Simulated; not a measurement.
**Run report: SiO$_{2}$, geometry relaxation (part 1 of 2)**

The run: geometry relaxation of SiO$_{2}$ (R32, 9 atoms in the cell). Method and program: DFT r2SCAN, scalar-relativistic, plane waves, PAW, no spin polarisation.

The structure derives from a Materials Project entry. It belongs to a series of runs on one base structure; here: dispersion relaxed: r2SCAN, none.

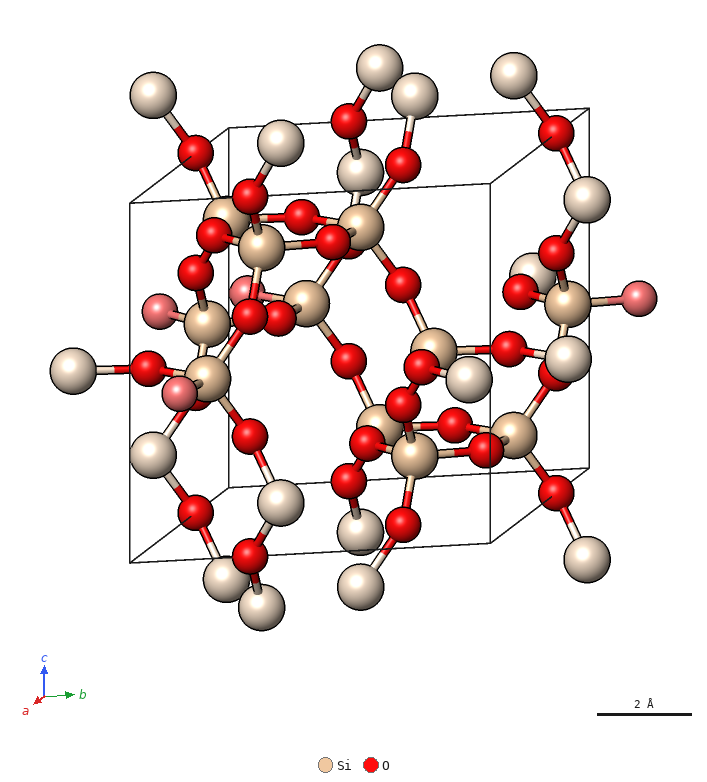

*The structure as given in the input (ball-and-stick view of the cell 3 times as large as that of the calculation, set on its symmetry axes, seen slightly off an axis; neighbours outside the cell are drawn fainter).*

Results in brief:

- outcome: converged
- space group (tolerance 0.01 Å): R32 (155)
- electrons treated: 48
- free energy: −5339.9398 eV
- Fermi energy: 3.062 eV
- gap on the k-point mesh: 6.36 eV
- pressure: 0.00 GPa
- final volume: 143.41 Å³
- largest force (length of the vector) at the end: 0.006 eV/Å
- final cell: a = 5.286 Å, b = 5.286 Å, c = 5.286 Å, α = 97.62°, β = 97.62°, γ = 97.62°
- hardware: 2 threads of Intel Xeon (Sapphire Rapids), 64 GiB of memory available, shared host
- wall time: 42 s (CPU time 81 s)
- peak memory: 0.7 GiB

The input:
```yaml
crystal:
  lattice:
    - [3.9755720963, 2.29529762, 2.6165425814]
    - [-3.9755720963, 2.29529762, 2.6165425814]
    - [0.0, -4.59059524, 2.6165425814]
  atoms:
    - { symbol: Si, position: [0.71567092, 0.28432908, 0.5] }
    - { symbol: Si, position: [0.5, 0.71567092, 0.28432908] }
    - { symbol: Si, position: [0.28432908, 0.5, 0.71567092] }
    - { symbol: O, position: [0.30948823, 0.69051177, 0.5] }
    - { symbol: O, position: [0.5, 0.30948823, 0.69051177] }
    - { symbol: O, position: [0.69051177, 0.5, 0.30948823] }
    - { symbol: O, position: [0.0, 0.333518335, 0.666481665] }
    - { symbol: O, position: [0.666481665, 0.0, 0.333518335] }
    - { symbol: O, position: [0.333518335, 0.666481665, 0.0] }
basis:
  ecutwfc: 500
kpoints:
  mp_grid: { grid: [6, 6, 6] }
hamiltonian:
  xc: r2scan
scf:
  occupations: { method: gaussian, width: 0.02 }
output:
  forces: true
  stress: true
  eigenvalues: true
relax:
  adjacent_minimum: "off"
  f_tol: 0.01
  max_steps: 60
  cell: { stress_tol: 0.05 }
```

Launch command:
```bash
dft run input.yaml --threads 2 --pin off --max-ram 5120MiB --backend cpu --events-out ev --progress --plain --runs-dir out
```

Output:
```
Engine: dft, x86_64-unknown-linux-gnu
Pseudopotentials: kind: paw
Pseudopotential: Si, paw, valence charge 4, recommended cutoff 500 eV (meta_gga), Si.paw
Pseudopotential: O, paw, valence charge 6, recommended cutoff 500 eV (meta_gga), O.paw
Functional definition: r2SCAN
  parameter k0 = 0.174
  parameter k1 = 0.065
  parameter a1 = 4.9479
  exchange = r2scan_x(k0 = k0, k1 = k1, a1 = a1)
  correlation = r2scan_c
Crystal: 9 atoms, lattice volume = 143.258 Å³
Basis set: ecut = 500 eV, 3651 PW (Γ), exchange–correlation on 160×160×160 points (64 copies of the dense FFT grid, shifted against one another)
Bands: 33, of which v1, the nominal top of the filled ones, is band 24 counted from 1 (23 counted from 0)
Symmetry: 6 space group operations
Space group: R32 (ITA 155), of the structure as read, at distance tolerance 5.2e-5 Å
k-points: 32 of 216 (time reversal used)
Non-local potential: Si, projectors of the file, l = 0: 2, l = 1: 2, l = 2: 2
Non-local potential: O, projectors of the file, l = 0: 2, l = 1: 2, l = 2: 1
PAW form: soft (Blöchl's): semilocal exchange-correlation on the pseudo side does not see the compensation charge
PAW frozen core: Si, regenerated for the run's functional (the file was generated under x = pbe(κ = 0.804, μ = 0.2195149727645171), c = pbe(β = 0.06672455060314922))
PAW frozen core: O, regenerated for the run's functional (the file was generated under x = pbe(κ = 0.804, μ = 0.2195149727645171), c = pbe(β = 0.06672455060314922))
PAW one-centre angular grid: Si, 302 points (default); XC on 160 Gauss nodes
PAW one-centre angular grid: O, 302 points (default); XC on 160 Gauss nodes
Initial density: superposition of atomic densities (neutral atoms: chi_scale 0, normalization atom), corrected by the library's trained network
Initial wavefunctions: pseudopotential atomic-orbital guess
Functional: x = r2scan, c = r2scan; τ floored in thin density (d = 2e-4 eV/Å³)
SCF iter   1: F=—  HF=-5339.686760 eV  |F-HF|=—  |Δ(HF+E_count)|=         —  Δρ=6.45e-3  dr2=6.29e-2  dr2_τ=7.91e-1  ethr=1.77e-3  ⟨swp⟩=7.8  Hψ=5733  notcnv=0  defer=4
preconditioner: auto → Resta (q_TF=auto, 2.274 Å⁻¹)  ε∞=2.5  [insulator: Δε(μ)=6.425 eV  Ē_g=17.836 eV  σ=0.020 eV  W_gap=1.00  n_scr=24 (ndim 8)  ℏωp=21.5 eV  f_vac=0.296  D(μ)=0.00/eV (n_scr^D=0)  ε∞_Penn≈2.5]
SCF iter   2: F=—  HF=-5339.940603 eV  |F-HF|=—  |Δ(HF+E_count)|=   2.54e-1  Δρ=4.20e-3  dr2=1.73e-2  dr2_τ=1.39e-3  ethr=1.31e-4  ⟨swp⟩=3.1  Hψ=2471  notcnv=0  defer=94
SCF iter   3: F=—  HF=-5339.939521 eV  |F-HF|=—  |Δ(HF+E_count)|=   1.08e-3  Δρ=7.64e-4  dr2=7.00e-4  dr2_τ=2.11e-4  ethr=3.59e-5  ⟨swp⟩=2.1  Hψ=1735  notcnv=0  defer=94
SCF iter   4: F=—  HF=-5339.939548 eV  |F-HF|=—  |Δ(HF+E_count)|=   2.68e-5  Δρ=2.97e-4  dr2=7.82e-5  dr2_τ=1.38e-5  ethr=1.46e-6  ⟨swp⟩=2.0  Hψ=1840  notcnv=0  defer=94
SCF iter   5: F=—  HF=-5339.939545 eV  |F-HF|=—  |Δ(HF+E_count)|=   2.40e-6  Δρ=8.60e-5  dr2=6.97e-6  dr2_τ=8.16e-7  ethr=1.63e-7  ⟨swp⟩=2.0  Hψ=1538  notcnv=0  defer=94
SCF iter   6: F=—  HF=-5339.939554 eV  |F-HF|=—  |Δ(HF+E_count)|=   8.80e-6  Δρ=2.78e-5  dr2=1.35e-6  dr2_τ=5.59e-8  ethr=1.45e-8  ⟨swp⟩=2.0  Hψ=1511  notcnv=0  defer=94
SCF iter   7: F=-5339.939555 eV  HF=-5339.939555 eV  |F-HF|=9.21e-8  |Δ(HF+E_count)|=   9.23e-7  Δρ=6.25e-6  dr2=7.83e-8  dr2_τ=5.04e-9  ethr=2.08e-10  ⟨swp⟩=10.7  Hψ=5888  notcnv=0
SCF 1 converged in 7 iterations: F = -5339.939555 eV  dr2 = 7.83e-8
  greatest PAW one-centre occupation: 0.870 electrons in one spin orbital (limit 2), on the O atom at site 5 (counted from 0), in its partial waves of l = 0
relax step   1: F+E_penalty+E_count = -5339.93955513 eV  Δ(F+E_penalty+E_count) = +0.000e0 eV  max|allowed force component| = 9.701e-2 eV/Å  Δτ_max = 0.0000 Å  P = +0.025 GPa  Ω = 143.258 Å³  (7 SCF iters, dr2 threshold 1.00e-7 eV, accepted)
Crystal: 9 atoms, lattice volume = 143.306 Å³
Initial density: handed on by an earlier stage of this run
Initial wavefunctions: those handed on with the density
iter 1 solved again at ethr=3.47e-8 eV; its pass at ethr=3.10e-3 eV (dr2=1.67e-5 eV) is discarded
SCF iter   1: F=—  HF=-5339.939701 eV  |F-HF|=—  |Δ(HF+E_count)|=         —  Δρ=1.26e-4  dr2=1.52e-5  dr2_τ=9.01e-5  ethr=3.47e-8  ⟨swp⟩=2.9  Hψ=5184  notcnv=0
preconditioner: auto → Resta (q_TF=auto, 2.274 Å⁻¹)  ε∞=2.5  [insulator: Δε(μ)=6.365 eV  Ē_g=17.756 eV  σ=0.020 eV  W_gap=1.00  n_scr=24 (ndim 8)  ℏωp=21.5 eV  f_vac=0.295  D(μ)=0.00/eV (n_scr^D=0)  ε∞_Penn≈2.5]
SCF iter   2: F=—  HF=-5339.939719 eV  |F-HF|=—  |Δ(HF+E_count)|=   1.82e-5  Δρ=6.97e-5  dr2=4.61e-6  dr2_τ=3.19e-7  ethr=3.18e-8  ⟨swp⟩=2.0  Hψ=1806  notcnv=0
SCF iter   3: F=—  HF=-5339.939720 eV  |F-HF|=—  |Δ(HF+E_count)|=   6.42e-7  Δρ=2.32e-5  dr2=6.11e-7  dr2_τ=1.17e-7  ethr=9.61e-9  ⟨swp⟩=2.7  Hψ=1862  notcnv=0
SCF iter   4: F=-5339.939720 eV  HF=-5339.939720 eV  |F-HF|=4.31e-8  |Δ(HF+E_count)|=   4.04e-8  Δρ=5.75e-6  dr2=4.29e-8  dr2_τ=1.96e-9  ethr=1.23e-9  ⟨swp⟩=7.2  Hψ=4966  notcnv=0
SCF 2 converged in 4 iterations: F = -5339.939720 eV  dr2 = 4.29e-8
relax step   2: F+E_penalty+E_count = -5339.93972018 eV  Δ(F+E_penalty+E_count) = -1.650e-4 eV  max|allowed force component| = 5.576e-2 eV/Å  Δτ_max = 0.0009 Å  P = +0.017 GPa  Ω = 143.306 Å³  energy of the carried Pulay correction = -1.565e-5 eV  (4 SCF iters, dr2 threshold 5.88e-7 eV, accepted)
Crystal: 9 atoms, lattice volume = 143.410 Å³
Basis set: ecut = 500 eV, 3663 PW (Γ), exchange–correlation on 160×160×160 points (64 copies of the dense FFT grid, shifted against one another)
iter 1 solved again at ethr=1.15e-7 eV; its pass at ethr=3.10e-3 eV (dr2=5.50e-5 eV) is discarded
SCF iter   1: F=—  HF=-5339.939717 eV  |F-HF|=—  |Δ(HF+E_count)|=         —  Δρ=2.30e-4  dr2=5.30e-5  dr2_τ=4.41e-4  ethr=1.15e-7  ⟨swp⟩=3.1  Hψ=5263  notcnv=0
preconditioner: auto → Resta (q_TF=auto, 2.273 Å⁻¹)  ε∞=2.5  [insulator: Δε(μ)=6.361 eV  Ē_g=17.752 eV  σ=0.020 eV  W_gap=1.00  n_scr=24 (ndim 8)  ℏωp=21.5 eV  f_vac=0.296  D(μ)=0.00/eV (n_scr^D=0)  ε∞_Penn≈2.5]
SCF iter   2: F=—  HF=-5339.939803 eV  |F-HF|=—  |Δ(HF+E_count)|=   8.62e-5  Δρ=1.33e-4  dr2=1.67e-5  dr2_τ=1.14e-6  ethr=1.10e-7  ⟨swp⟩=2.1  Hψ=2098  notcnv=0
SCF iter   3: F=—  HF=-5339.939805 eV  |F-HF|=—  |Δ(HF+E_count)|=   1.96e-6  Δρ=4.60e-5  dr2=2.23e-6  dr2_τ=4.71e-7  ethr=3.49e-8  ⟨swp⟩=3.0  Hψ=1895  notcnv=0
SCF iter   4: F=-5339.939806 eV  HF=-5339.939805 eV  |F-HF|=1.15e-7  |Δ(HF+E_count)|=   4.07e-8  Δρ=1.22e-5  dr2=1.74e-7  dr2_τ=1.00e-8  ethr=4.05e-10  ⟨swp⟩=5.7  Hψ=5544  notcnv=0
SCF 3 converged in 4 iterations: F = -5339.939806 eV  dr2 = 1.74e-7
relax step   3: F+E_penalty+E_count = -5339.93980552 eV  Δ(F+E_penalty+E_count) = -8.535e-5 eV  max|allowed force component| = 6.256e-3 eV/Å  Δτ_max = 0.0017 Å  P = -0.001 GPa  Ω = 143.410 Å³  energy of the carried Pulay correction = -4.909e-5 eV  (4 SCF iters, dr2 threshold 1.94e-7 eV, accepted)
Initial wavefunctions: pseudopotential atomic-orbital guess (no wavefunctions were taken with the density)
iter 1 solved again at ethr=3.22e-7 eV; its pass at ethr=3.10e-3 eV (dr2=1.54e-4 eV) is discarded
SCF iter   1: F=—  HF=-5339.938926 eV  |F-HF|=—  |Δ(HF+E_count)|=         —  Δρ=7.95e-5  dr2=3.04e-7  dr2_τ=1.39e-8  ethr=3.22e-7  ⟨swp⟩=3.5  Hψ=8729  notcnv=0
preconditioner: auto → Resta (q_TF=auto, 2.273 Å⁻¹)  ε∞=2.5  [insulator: Δε(μ)=6.377 eV  Ē_g=17.763 eV  σ=0.020 eV  W_gap=1.00  n_scr=24 (ndim 8)  ℏωp=21.5 eV  f_vac=0.296  D(μ)=0.00/eV (n_scr^D=0)  ε∞_Penn≈2.5]
SCF iter   2: F=—  HF=-5339.939843 eV  |F-HF|=—  |Δ(HF+E_count)|=   9.17e-4  Δρ=4.02e-5  dr2=1.24e-7  dr2_τ=1.51e-6  ethr=6.34e-10  ⟨swp⟩=3.1  Hψ=2680  notcnv=0
SCF iter   3: F=—  HF=-5339.939850 eV  |F-HF|=—  |Δ(HF+E_count)|=   6.87e-6  Δρ=1.36e-5  dr2=2.97e-8  dr2_τ=1.70e-7  ethr=2.58e-10  ⟨swp⟩=3.0  Hψ=2316  notcnv=0
SCF iter   4: F=—  HF=-5339.939849 eV  |F-HF|=—  |Δ(HF+E_count)|=   1.98e-7  Δρ=2.08e-6  dr2=6.89e-9  dr2_τ=6.89e-10  ethr=6.18e-11  ⟨swp⟩=2.9  Hψ=1884  notcnv=0
SCF iter   5: F=—  HF=-5339.939849 eV  |F-HF|=—  |Δ(HF+E_count)|=   8.39e-9  Δρ=5.16e-7  dr2=1.09e-9  dr2_τ=4.33e-11  ethr=1.44e-11  ⟨swp⟩=2.0  Hψ=1632  notcnv=0
SCF iter   6: F=—  HF=-5339.939849 eV  |F-HF|=—  |Δ(HF+E_count)|=   3.76e-9  Δρ=2.63e-7  dr2=2.34e-10  dr2_τ=9.28e-12  ethr=2.28e-12  ⟨swp⟩=2.0  Hψ=1498  notcnv=0
SCF iter   7: F=-5339.939849 eV  HF=-5339.939849 eV  |F-HF|=2.14e-10  |Δ(HF+E_count)|=  5.78e-10  Δρ=1.35e-7  dr2=7.11e-11  dr2_τ=2.87e-12  ethr=1.00e-12  ⟨swp⟩=5.3  Hψ=3765  notcnv=0
SCF 4 converged in 7 iterations: F = -5339.939849 eV  dr2 = 7.11e-11
relax step   4: F+E_penalty+E_count = -5339.93984939 eV  Δ(F+E_penalty+E_count) = -4.386e-5 eV  max|allowed force component| = 6.300e-3 eV/Å  Δτ_max = 0.0000 Å  P = -0.002 GPa  Ω = 143.410 Å³  stress off target by 8.53e-3 GPa  SCF on the basis re-selected at this cell (its energy is not comparable with the rows above)  (7 SCF iters)
```

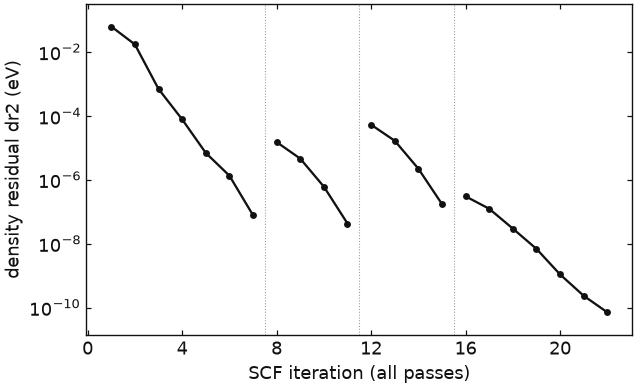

*Convergence of the self-consistent field: density residual dr2 against the SCF iteration. The dotted lines part the SCF passes of the relaxation: geometry steps, rejected trials and re-solves on a re-selected basis.*

The passes take 7, 4, 4 and 7 iterations.
